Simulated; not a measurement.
# Quasiparticle gap of MoSeS (2H monolayer)

Wanted: the fundamental gap of MoSeS (2H monolayer) with a many-body correction, and what it costs.

Program: an electronic-structure code. Level of theory: LDA, then G0W0 on it, plane waves, PAW. Results are calculated unless marked as measured.

**The experiments to reproduce.**

- Gap 1.755 eV: optical gap, A-exciton transition energy from PL; photoluminescence; 77 K; monolayer (exfoliated MoSe2 monolayer thermally sulfurized at 800 C) on SiO2/Si (“Lifetime of Excitons in Janus Monolayer MoSSe Prepared from Exfoliated MoSe2”, 2021, arxiv:2112.11211).

**1. The structure**

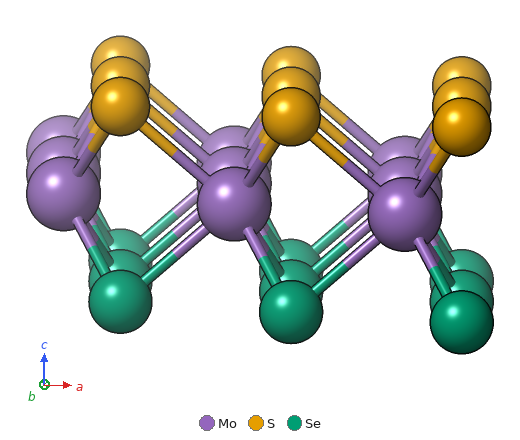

Start, viewed nearly edge on; molybdenum purple, sulfur orange, selenium teal. 3×3×1 cells are drawn.

The cell holds 3 atoms: 1 Mo, 1 S and 1 Se. Cell: a = 3.252 Å, b = 3.252 Å, c = 33.700 Å, α = 90.0°, β = 90.0°, γ = 120.0°. It derives from Mo1S1Se1. Vacuum lies along c.

The start is a generated structure, not a measured one. The Coulomb interaction is cut off across the vacuum.

**2. Relaxation**

Gaps follow bond lengths, so the structure is brought to rest first.

This step: DFT, LDA, plane waves, PAW; PAW set soft_1.

input.yaml

```yaml
crystal:
  lattice:
    - [3.2525, 0.0, 0.0]
    - [-1.62625, 2.8167476258, 0.0]
    - [0.0, 0.0, 33.7]
  atoms:
    - { symbol: Mo, position: [0.3333333333, 0.6666666667, 0.5] }
    - { symbol: S, position: [0.6666666667, 0.3333333333, 0.5480712166] }
    - { symbol: Se, position: [0.6666666667, 0.3333333333, 0.4519287834] }
  periodic: [true, true, false]
kpoints:
  mp_grid: { grid: [9, 9, 1] }
hamiltonian:
  xc: lda
  pseudopotentials: { kind: paw, paw: { folder: soft_1 }, xc_functional: pbe }
scf:
  occupations: { method: fermi_dirac, width: 0.02 }
relax:
  f_tol: 0.01
  max_steps: 100
  cell: {}
```

Command:

```console
> dft run input.yaml --threads 2 --pin off --max-ram 92160MiB --backend cuda --events-out ev --progress --plain --runs-dir out --devices 1 --max-vram 13GiB
```

Numbers of over 12 decimals in the logs are rounded to 6 here.

The program printed:

```text
GPUs: using 1 of 1 available (devices: 1).
Engine: dft, x86_64-unknown-linux-gnu
Pseudopotentials: kind: paw
Pseudopotential: Mo, paw, valence charge 14, recommended cutoff 420 eV (normal), soft_1/Mo.paw
Pseudopotential: S, paw, valence charge 6, recommended cutoff 420 eV (normal), soft_1/S.paw
Pseudopotential: Se, paw, valence charge 16, recommended cutoff 420 eV (normal), soft_1/Se.paw
Functional definition: SPW92
  exchange = slater_x
  correlation = pw_c
device memory: the entry about to start is reckoned to put 1.7 GiB on a device that reports 43.4 GiB free (of which the cap on the GPU budget leaves the run 13.0 GiB)
GPU FFT provider: cuFFT
GPU libraries: cuBLAS 13.8.2, cuFFT 12.4.0, cuSOLVER 12.3.4
Crystal: 3 atoms, lattice volume = 308.742 Å³
Basis set: ecut = 420 eV, 6161 PW (Γ)
Bands: 22, of which v1, the nominal top of the filled ones, is band 18 counted from 1 (17 counted from 0)
Symmetry: 6 space group operations
Space group: P3m1 (ITA 156), of the structure as read, at distance tolerance 6.8e-5 Å
k-points: 12 of 81 (time reversal used)
Non-local potential: Mo, projectors of the file, l = 0: 3, l = 1: 2, l = 2: 2, l = 3: 1
Non-local potential: S, projectors of the file, l = 0: 2, l = 1: 2, l = 2: 1
Non-local potential: Se, projectors of the file, l = 0: 2, l = 1: 2, l = 2: 3, l = 3: 1
PAW form: soft (Blöchl's): semilocal exchange-correlation on the pseudo side does not see the compensation charge
PAW frozen core: Mo, regenerated for the run's functional, and the local potential with it (the file was generated under x = pbe(κ = 0.804, μ = 0.219515), c = pbe(β = 0.066725))
PAW frozen core: S, regenerated for the run's functional, and the local potential with it (the file was generated under x = pbe(κ = 0.804, μ = 0.219515), c = pbe(β = 0.066725))
PAW frozen core: Se, regenerated for the run's functional, and the local potential with it (the file was generated under x = pbe(κ = 0.804, μ = 0.219515), c = pbe(β = 0.066725))
PAW one-centre angular grid: Mo, 590 points (default); XC on 64 Gauss nodes
PAW one-centre angular grid: S, 110 points (default); XC on 64 Gauss nodes
PAW one-centre angular grid: Se, 590 points (default); XC on 64 Gauss nodes
Initial density: superposition of atomic densities (neutral atoms: chi_scale 0, normalization atom)
Initial wavefunctions: pseudopotential atomic-orbital guess
GPU buffer pool allocated for 138240 grid points (all kernels)
GPU transforms: local potential and band sums: pruned to the plane-wave sphere, on 24×24×225
Functional: x = slater, c = lda
SCF iter   1: F=—  HF=-11099.313824 eV  |F-HF|=—  |Δ(HF+E_count)|=         —  Δρ=3.47e-2  dr2=5.84e0  ethr=3.10e-3  ⟨swp⟩=17.8  Hψ=2447  notcnv=0
preconditioner: auto → Resta (q_TF=auto, 1.907 Å⁻¹)  ε∞=2.1  [insulator: Δε(μ)=1.735 eV  Ē_g=8.546 eV  σ=0.020 eV  W_gap=1.00  n_scr=20 (ndim 8)  ℏωp=9.0 eV  f_vac=0.784  D(μ)=0.00/eV (n_scr^D=0)  ε∞_Penn≈2.1  vacuum switching on, ρ_ref=5.3e-3 e/Å³]
SCF iter   2: F=—  HF=-11099.105326 eV  |F-HF|=—  |Δ(HF+E_count)|=   2.08e-1  Δρ=3.10e-2  dr2=9.86e0  ethr=3.10e-3  ⟨swp⟩=4.6  Hψ=857  notcnv=0
SCF iter   3: F=—  HF=-11098.048789 eV  |F-HF|=—  |Δ(HF+E_count)|=    1.06e0  Δρ=1.07e-2  dr2=5.33e-1  ethr=3.10e-3  ⟨swp⟩=4.2  Hψ=709  notcnv=0
SCF iter   4: F=—  HF=-11097.994764 eV  |F-HF|=—  |Δ(HF+E_count)|=   5.40e-2  Δρ=5.20e-3  dr2=5.22e-1  ethr=1.48e-3  ⟨swp⟩=4.2  Hψ=593  notcnv=0
SCF iter   5: F=—  HF=-11097.945748 eV  |F-HF|=—  |Δ(HF+E_count)|=   4.90e-2  Δρ=2.15e-3  dr2=1.08e-2  ethr=1.45e-3  ⟨swp⟩=2.6  Hψ=365  notcnv=0
SCF iter   6: F=—  HF=-11097.946336 eV  |F-HF|=—  |Δ(HF+E_count)|=   5.87e-4  Δρ=8.28e-4  dr2=4.65e-3  ethr=3.01e-5  ⟨swp⟩=3.7  Hψ=697  notcnv=0
SCF iter   7: F=—  HF=-11097.945675 eV  |F-HF|=—  |Δ(HF+E_count)|=   6.60e-4  Δρ=3.54e-4  dr2=5.95e-4  ethr=1.29e-5  ⟨swp⟩=3.4  Hψ=615  notcnv=0
SCF iter   8: F=—  HF=-11097.945600 eV  |F-HF|=—  |Δ(HF+E_count)|=   7.52e-5  Δρ=1.27e-4  dr2=5.52e-5  ethr=1.65e-6  ⟨swp⟩=4.0  Hψ=593  notcnv=0
SCF iter   9: F=—  HF=-11097.945660 eV  |F-HF|=—  |Δ(HF+E_count)|=   5.99e-5  Δρ=3.69e-5  dr2=5.57e-6  ethr=1.53e-7  ⟨swp⟩=3.3  Hψ=466  notcnv=0
SCF iter  10: F=-11097.945659 eV  HF=-11097.945659 eV  |F-HF|=5.31e-8  |Δ(HF+E_count)|=   9.22e-7  Δρ=4.36e-6  dr2=6.05e-8  ethr=2.78e-10  ⟨swp⟩=7.1  Hψ=1724  notcnv=0
SCF 1 converged in 10 iterations: F = -11097.945659 eV  dr2 = 6.05e-8
  greatest PAW one-centre occupation: 1.000 electrons in one spin orbital (limit 2), on the Se atom at site 2 (counted from 0), in its partial waves of l = 2
relax step   1: F+E_penalty+E_count = -11097.94565923 eV  Δ(F+E_penalty+E_count) = +0.000e0 eV  max|allowed force component| = 2.282e0 eV/Å  Δτ_max = 0.0000 Å  P = -4.335 N/m  Ω = 308.742 Å³  fix = [c, alpha, beta]  reactions: c +0.000 N/m  (10 SCF iters, dr2 threshold 1.00e-7 eV, accepted)
[...]
relax step   2: F+E_penalty+E_count = -11098.09265726 eV  Δ(F+E_penalty+E_count) = -1.470e-1 eV  max|allowed force component| = 1.124e0 eV/Å  Δτ_max = 0.0813 Å  P = +0.701 N/m  Ω = 295.103 Å³  energy of the carried Pulay correction = +4.633e-4 eV  fix = [c, alpha, beta]  reactions: c +0.000 N/m  (10 SCF iters, dr2 threshold 3.00e-7 eV, accepted)
[...]
relax step   3: F+E_penalty+E_count = -11098.11544538 eV  Δ(F+E_penalty+E_count) = -2.279e-2 eV  max|allowed force component| = 1.875e-1 eV/Å  Δτ_max = 0.0340 Å  P = -0.105 N/m  Ω = 294.781 Å³  energy of the carried Pulay correction = +4.745e-4 eV  fix = [c, alpha, beta]  reactions: c -0.000 N/m  (8 SCF iters, dr2 threshold 3.00e-7 eV, accepted)
[...]
relax step   4: F+E_penalty+E_count = -11098.11639488 eV  Δ(F+E_penalty+E_count) = -9.495e-4 eV  max|allowed force component| = 8.353e-2 eV/Å  Δτ_max = 0.0107 Å  P = +0.205 N/m  Ω = 295.039 Å³  energy of the carried Pulay correction = +4.655e-4 eV  fix = [c, alpha, beta]  reactions: c +0.000 N/m  (8 SCF iters, dr2 threshold 3.00e-7 eV, accepted)
[...]
relax step   5: F+E_penalty+E_count = -11098.11662856 eV  Δ(F+E_penalty+E_count) = -2.337e-4 eV  max|allowed force component| = 1.449e-3 eV/Å  Δτ_max = 0.0029 Å  P = +0.002 N/m  Ω = 295.365 Å³  energy of the carried Pulay correction = +4.542e-4 eV  fix = [c, alpha, beta]  reactions: c +0.000 N/m  (6 SCF iters, dr2 threshold 3.00e-7 eV, accepted)
[...]
relax step   6: F+E_penalty+E_count = -11098.11618809 eV  Δ(F+E_penalty+E_count) = +4.405e-4 eV  max|allowed force component| = 1.475e-3 eV/Å  Δτ_max = 0.0000 Å  P = +0.001 N/m  Ω = 295.365 Å³  fix = [c, alpha, beta]  reactions: c +0.000 N/m  stress off target by 1.40e-3 N/m on what of the cell is left free  SCF on the basis re-selected at this cell (its energy is not comparable with the rows above)  (9 SCF iters)
basis re-selected at this cell: Δ(F+E_penalty+E_count) = +4.405e-4 eV, ΔP = -0.000 N/m vs the last step (what re-selecting the basis moved, of the pressure what is left beyond the Pulay correction that the steps carried, after the strain that the cell walked since its last selection, with what the two solves' SCF thresholds leave and, on support functions, any second-order correction that the steps lacked; it is no m [...]
SCF converged after 9 iterations
Free energy (F): -11098.116188 eV
Harris-Foulkes:  -11098.116188 eV  (|F-HF|=8.00e-11)
Internal energy: -11098.116188 eV  (E = F + TS)
E sigma→0 (E₀):  -11098.116188 eV
Fermi energy:    -5.008495 eV
--- Per-component energies (eV) ---
  E_band       = -1106.864572
  E_kinetic    = 642.975718
  E_local      = -96607.451567  (includes V_loc(G=0)·N_el)
  E_nonlocal   = -161.335174
  E_hartree    = 47890.589774
  E_xc         = -349.519088
  E_vxc        = -394.608810  (∫ρ·V_xc dr)
  E_paw        = -5722.575535  (= ΣΔE_a)
  E_vpaw       = -367.623978  (= ΣTr[D̂ρ^β])
  E_aug_tail   = -0.000323  (compensation charges beyond the density's cutoff)
  E_ewald      = 43206.356633
  E_core_change = 2.843373  (= ΣΔE_core)
  E_smearing   = -0.000000  (= −TS)
  E_closure    = 0.000000  (closes the sum)
  Σ components = -11098.116188   (vs F -11098.116188, Δ=0.00e0)
--- Forces (eV/Å), atoms counted from 1 ---
  atom   1  Mo     0.00000000    -0.00000000     0.00184606
  atom   2  S      0.00000000     0.00000000    -0.00037436
  atom   3  Se     0.00000000     0.00000000    -0.00035768
  max |Σ_I F_I| component: 1.11e-3 eV/Å
--- 2D stress c σ (N/m, compression-positive) ---
        0.001403       0.000000       0.000000
       -0.000000       0.001403       0.000000
        0.000000       0.000000       0.000000
  P = ½ c Tr σ = 0.0014 N/m
--- Band table (eV; the first three rows and the last of 12) ---
  k-point 0: bands = [... 14 lower, -7.9103, -7.0342, -7.0342, -5.9818, -2.8567, -2.8567, -2.4849, -2.4849]
  k-point 1: bands = [... 14 lower, -8.2138, -7.2723, -6.9343, -6.0281, -3.2392, -3.0865, -2.7989, -2.5055]
  k-point 2: bands = [... 14 lower, -8.1837, -7.3732, -7.1870, -6.4318, -3.8822, -3.2583, -3.0309, -1.9944]
  k-point 11: bands = [... 14 lower, -9.3457, -8.8652, -8.0124, -5.8843, -4.1289, -3.0266, -2.3165, -0.8974]
--- Relaxed structure (5 steps of the walk, 5 accepted, 1 SCFs on fresh bases) ---
  F+E_penalty+E_count = -11098.11618809 eV   max|allowed force component| = 1.475e-3 eV/Å   (the final SCF, on the basis selected at the relaxed cell)
  cell:  # Å, volume = 295.3651 Å³
    - [3.181261, 0, 0]
    - [-1.590631, 2.755053, 0]
    - [0, 0, 33.7]
  atoms:
    - { symbol: Mo, position: [0.333333, 0.666667, 0.501693] }
    - { symbol: S, position: [0.666667, 0.333333, 0.546763] }
    - { symbol: Se, position: [0.666667, 0.333333, 0.451544] }
```

It took 18 s on 1 × NVIDIA H100 80GB HBM3 (shared by 6 runs) with 2 threads of AMD EPYC 7R13 (Zen 3), shared host; peak memory 0.99 GiB; 18 s of CPU time.

The steps of the relaxation:

| step | energy less that of the first step (eV) | largest force component (eV/Å) | volume (Å³) |
| --- | --- | --- | --- |
| 1 | 0.0000 | 2.2820 | 308.74 |
| 2 | -0.1470 | 1.1240 | 295.10 |
| 3 | -0.1698 | 0.1875 | 294.78 |
| 4 | -0.1707 | 0.0835 | 295.04 |
| 5 | -0.1710 | 0.0014 | 295.37 |
| 6* | -0.1705 | 0.0015 | 295.37 |

Relaxation steps marked * repeat the geometry before them on a plane-wave basis chosen anew for their cell, so energy and pressure can jump there.

Forces are held to the 6 operations that the run works with; a distortion that breaks them can't arise in this run.

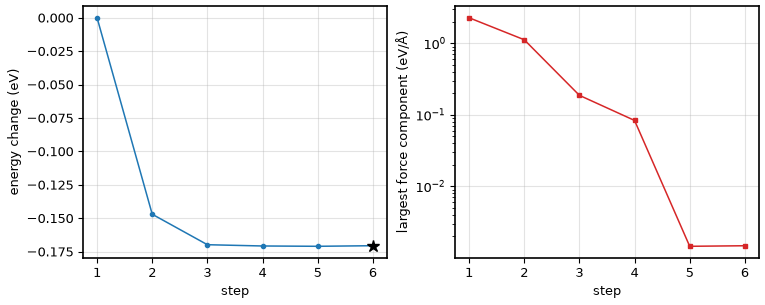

Energy and largest force along the relaxation. Stars mark steps on a basis chosen anew.

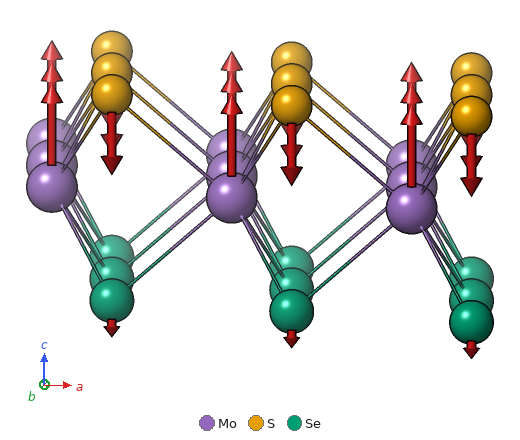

Displacements in the relaxation, exaggerated, measured against the changing cell; the longest in the cell stands for 0.06 Å. 3×3×1 cells are drawn.

| cell as run | before | after | change |
| --- | --- | --- | --- |
| a (Å) | 3.252 | 3.181 | -2.2 % |
| b (Å) | 3.252 | 3.181 | -2.2 % |

The atoms that moved most (Å, along periodic axes as changes of fractional coordinates times the final cell, across vacuum about the mean position):

| atom | dx | dy | dz | length |
| --- | --- | --- | --- | --- |
| Mo1 | 0.000 | 0.000 | 0.057 | 0.057 |
| S2 | 0.000 | 0.000 | -0.044 | 0.044 |
| Se3 | 0.000 | 0.000 | -0.013 | 0.013 |

The relaxed structure:

```cif
data_structure
_symmetry_space_group_name_H-M 'P 1'
_symmetry_Int_Tables_number 1
_cell_length_a 3.1813
_cell_length_b 3.1813
_cell_length_c 33.7000
_cell_angle_alpha 90.000
_cell_angle_beta 90.000
_cell_angle_gamma 120.000
_cell_volume 295.37
loop_
_atom_site_label
_atom_site_type_symbol
_atom_site_fract_x
_atom_site_fract_y
_atom_site_fract_z
_atom_site_occupancy
Mo1 Mo 0.33333 0.66667 0.50169 1
S2 S 0.66667 0.33333 0.54676 1
Se3 Se 0.66667 0.33333 0.45154 1
```

**3. Bands along the symmetry lines**

The cheap functional maps the bands first; the places of the edges decide which points the dearer methods must see.

The cell differs from the one that the last finished run ended in (c 33.700 → 29.600 Å).

input.yaml

```yaml
crystal:
  lattice:
    - [3.1812611196, 0.0, 0.0]
    - [-1.5906305598, 2.7550529456, 0.0]
    - [0.0, 0.0, 29.6]
  atoms:
    - { symbol: Mo, position: [0.3333333333, 0.6666666667, 0.502891074] }
    - { symbol: S, position: [0.6666666667, 0.3333333333, 0.5542045158] }
    - { symbol: Se, position: [0.6666666667, 0.3333333333, 0.4457954842] }
  periodic: [true, true, false]
kpoints:
  mp_grid: { grid: [9, 9, 1] }
  band_path:
    path:
      - [0, 0, 0]
      - [0.5, 0, 0]
      - [0.3333333333333, 0.3333333333333, 0]
      - [0, 0, 0]
    npoints: 10
hamiltonian:
  xc: lda
  pseudopotentials: { kind: paw, paw: { folder: soft_1 }, xc_functional: pbe }
scf:
  occupations: { method: fermi_dirac, width: 0.02 }
  n_extra_bands: 5
output:
  eigenvalues: true
  forces: true
  stress: true
  write_density: true
  write_potential: true
  elf: true
  volumetric_format: npy
```

The program printed:

```text
[...]
GPUs: using 1 of 1 available (devices: 1).
[...]
GPU FFT provider: cuFFT
GPU libraries: cuBLAS 13.8.2, cuFFT 12.4.0, cuSOLVER 12.3.4
Crystal: 3 atoms, lattice volume = 259.430 Å³
Basis set: ecut = 420 eV, 5079 PW (Γ)
Bands: 23, of which v1, the nominal top of the filled ones, is band 18 counted from 1 (17 counted from 0)
Symmetry: 6 space group operations
[...]
k-points: 12 of 81 (time reversal used)
[...]
GPU buffer pool allocated for 115200 grid points (all kernels)
[...]
SCF iter   1: F=—  HF=-11099.384918 eV  |F-HF|=—  |Δ(HF+E_count)|=         —  Δρ=3.61e-2  dr2=4.91e0  ethr=3.10e-3  ⟨swp⟩=18.6  Hψ=2633  notcnv=0
[...]
SCF iter  10: F=-11098.116164 eV  HF=-11098.116164 eV  |F-HF|=5.37e-9  |Δ(HF+E_count)|=   6.22e-8  Δρ=2.53e-6  dr2=3.39e-8  ethr=2.78e-10  ⟨swp⟩=25.7  Hψ=3308  notcnv=0
SCF 1 converged in 10 iterations: F = -11098.116164 eV  dr2 = 3.39e-8
[...]
NSCF: frozen V_eff on 31 k-points, pencils in batches of 32, up to order 104
WARN: The output density's exchange-correlation potential varies sharply where the density is thin. Do not read a vacuum level from v_tot or v_xc, or from such a field of the output density. On a cell that repeats whose density bears no net charge and no dipole along the vacuum's axis use v_es (v_loc + v_h of the components); under efield.dipole_correction with no amplitude use v_es + v_field, which holds any externa [...]
SCF converged after 10 iterations
Free energy (F): -11098.116164 eV
[...]
Internal energy: -11098.116164 eV  (E = F + TS)
E sigma→0 (E₀):  -11098.116164 eV
Fermi energy:    -5.008939 eV
[...]
--- Forces (eV/Å), atoms counted from 1 ---
  atom   1  Mo     0.00000000     0.00000000     0.00169653
  atom   2  S      0.00000000    -0.00000000    -0.00155483
  atom   3  Se     0.00000000    -0.00000000    -0.00011300
  max |Σ_I F_I| component: 2.87e-5 eV/Å
--- 2D stress c σ (N/m, compression-positive) ---
        0.001358      -0.000000       0.000000
        0.000000       0.001358       0.000000
        0.000000       0.000000       0.000000
  P = ½ c Tr σ = 0.0014 N/m
--- Band table (eV; the first three rows and the last of 12) ---
  k-point 0: bands = [... 14 lower, -7.9108, -7.0346, -7.0346, -5.9822, -2.8571, -2.8571, -2.4854, -2.4854, ... 1 higher]
  k-point 1: bands = [... 14 lower, -8.2142, -7.2727, -6.9348, -6.0285, -3.2396, -3.0869, -2.7993, -2.5060, ... 1 higher]
  k-point 2: bands = [... 14 lower, -8.1841, -7.3737, -7.1875, -6.4322, -3.8826, -3.2588, -3.0314, -1.9948, ... 1 higher]
  k-point 11: bands = [... 14 lower, -9.3461, -8.8656, -8.0128, -5.8848, -4.1294, -3.0270, -2.3169, -0.8978, ... 1 higher]
```

The job ended after 15 s (1 × NVIDIA H100 80GB HBM3 (shared by 6 runs) with 2 threads; peak memory 0.99 GiB).

The column dr2 measures how far the density is from self-consistency, as an energy; F and HF (Harris–Foulkes) agree once it is small.

Numbers from this step:

| Item | Value |
| --- | --- |
| filled bands | 18 |
| gap | 1.755 eV |
| valence top at | K |
| conduction bottom at | K |
| least direct gap | 1.755 eV |
| cell height | 29.60 Å |
| thickness between outer atoms | 3.209 Å |
| ionisation potential (top face) | 6.249 eV |
| electron affinity (top face) | 4.494 eV |

The gap is direct, at (0.333, 0.333, 0.000).

The electronic bands at the labelled points (eV, zero at the top of the highest nominally filled band):

| point | band 15 | band 16 | band 17 | band 18 | band 19 | band 20 | band 21 | band 22 |
| --- | --- | --- | --- | --- | --- | --- | --- | --- |
| Γ | -2.03 | -1.15 | -1.15 | -0.10 | 3.03 | 3.03 | 3.40 | 3.40 |
| M | -3.02 | -1.93 | -0.63 | -0.62 | 2.30 | 2.70 | 3.83 | 4.45 |
| K | -3.46 | -2.98 | -2.13 | 0.00 | 1.76 | 2.86 | 3.57 | 4.99 |
| Γ | -2.03 | -1.15 | -1.15 | -0.10 | 3.03 | 3.03 | 3.40 | 3.40 |

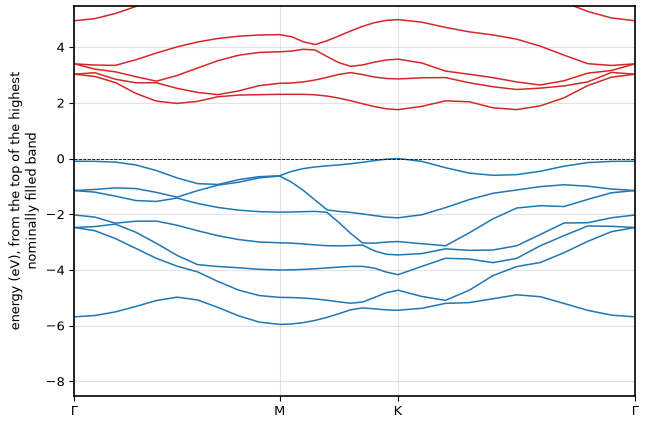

Electronic bands along the path; lines of filled and empty bands in two colours.

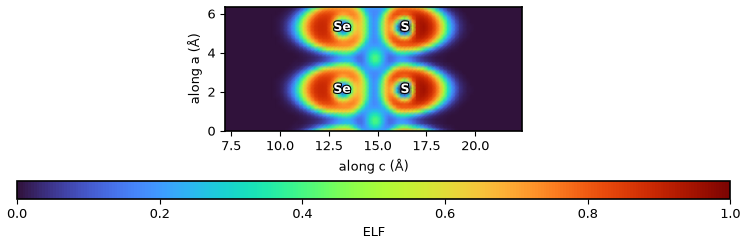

ELF in the ca plane at fractional y = 0.333, with atoms of S and Se within 0.2 Å of it. It is the smooth field of the valence electrons, not physical close to the nuclei. The far vacuum is left out of the map.

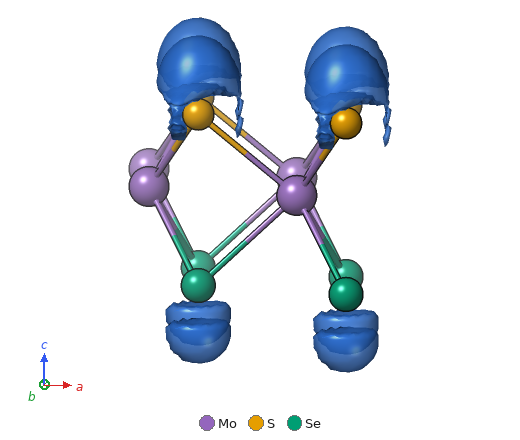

Surface of ELF = 0.85. 2×2×1 cells are drawn.

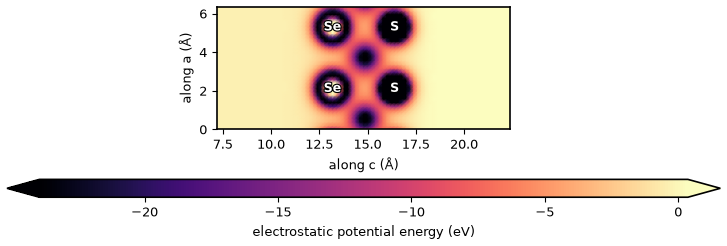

Electrostatic potential energy in the ca plane at fractional y = 0.333, with atoms of S and Se within 0.2 Å of it. With pseudopotentials it is smooth inside the atoms' cores, unlike the true potential. The far vacuum is left out of the map.

[end of part 1 of 2]

[Paths, hosts, dates, memory and timing lines, banners, echoed tables and standing remarks are left out of the program output.]

[Logs are printed without paths, hosts, clocks, repeated set-up lines and the standing remarks that a program may print on its own settings, such as how far it seeks lower states.]

[Runs of the session that timed out or met a known fault of the program may be left out.]

[Cells called generated may have been cut or substituted from an entry of the Crystallography Open Database or the Materials Project.]

[Hosts, paths, dates, database ids (printed as entryN), source tags and the programs' standing remarks are cut or masked in the printed files.]
